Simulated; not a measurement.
# V_P in BP by PBEsol and r²SCAN

A P vacancy (V_P) in BP (F4̄3m), in a supercell of 54 atoms, run with PBEsol and with r²SCAN, both on r²SCAN geometries. Chemical potentials are those of the pure elements in each functional. For P this is the P-rich limit, where the defect costs the most; other conditions shift all charge states alike. Each panel has its own valence edge at zero. The table lists the levels that lie inside the gap in both.

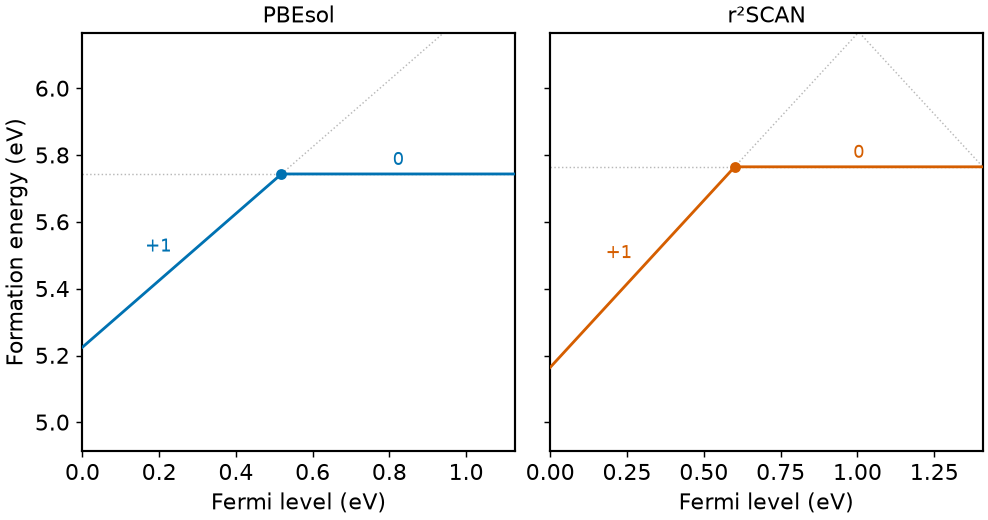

| level above the valence edge (eV) | PBEsol | r²SCAN |
| --- | --- | --- |
| ε(+1/0) | 0.52 | 0.60 |
| gap | 1.13 | 1.41 |

The gap opens from 1.13 eV in PBEsol to 1.41 eV in r²SCAN. Through the gap the lowest state goes +1 → 0 in both. ε(+1/0) moves up by 0.08 eV, counted from each one's valence edge. Under these conditions the neutral defect costs 5.74 eV in PBEsol and 5.77 eV in r²SCAN. Charge states from +3 to −1 were run. Charges whose carriers would sit in a band of the host aren't drawn. Dotted lines continue the other charge states.

Unless a measurement is named, the values are calculated.

Measured cost of this study's runs, whether or not they are used above, all on 4 threads of Intel Xeon Platinum 8259CL at 2.50GHz (Skylake/Cascade Lake), shared host:

| run | level | formula | atoms | charge | k-mesh | cutoff | runs | wall time |
| --- | --- | --- | --- | --- | --- | --- | --- | --- |
| relaxation of atoms | r2SCAN | B27P26 | 53 | -1 to +3 | 2×2×2 | 500 eV | 3 | 2.3 to 5.2 min each |
| relaxation of atoms | r2SCAN, spin-polarised | B27P26 | 53 | -1 to +3 | 2×2×2 | 500 eV | 4 | 5.7 to 6.8 min each |
| relaxation of atoms | r2SCAN | BP | 2 | 0 | 6×6×6 | 500 eV | 1 | 1.7 s |
| SCF, from a saved state | r2SCAN | B27P26 | 53 | -1 to +3 | 2×2×2 | 500 eV | 3 | 19 to 28 s each |
| SCF, from a saved state | r2SCAN, spin-polarised | B27P26 | 53 | 0 | 2×2×2 | 500 eV | 6 | 94 s to 1.8 min each |
| SCF and fields at the nuclei, from a saved state | r2SCAN, spin-polarised | B27P26 | 53 | -1 to +3 | 2×2×2 | 500 eV | 4 | 46 to 58 s each |
| SCF and bands | r2SCAN | BP | 2 | 0 | 6×6×6 | 500 eV | 1 | 2.6 s |
| place-levels (post-processing) | r2SCAN | B27P26 | 53 | 0 | – | – | 1 | 1.2 s |
| SCF | PBEsol | B27P26 | 53 | -1 to +3 | 2×2×2 | 420 eV | 3 | 16 to 19 s each |
| SCF | PBEsol, spin-polarised | B27P26 | 53 | -1 to +3 | 2×2×2 | 420 eV | 4 | 38 to 59 s each |
| SCF and bands | PBEsol | BP | 2 | 0 | 6×6×6 | 420 eV | 1 | 1.8 s |
| place-levels (post-processing) | PBEsol | B27P26 | 53 | 0 | – | – | 1 | 0.57 s |

Each time is that of one step. Some steps read the files of earlier runs, which need not all be listed here.
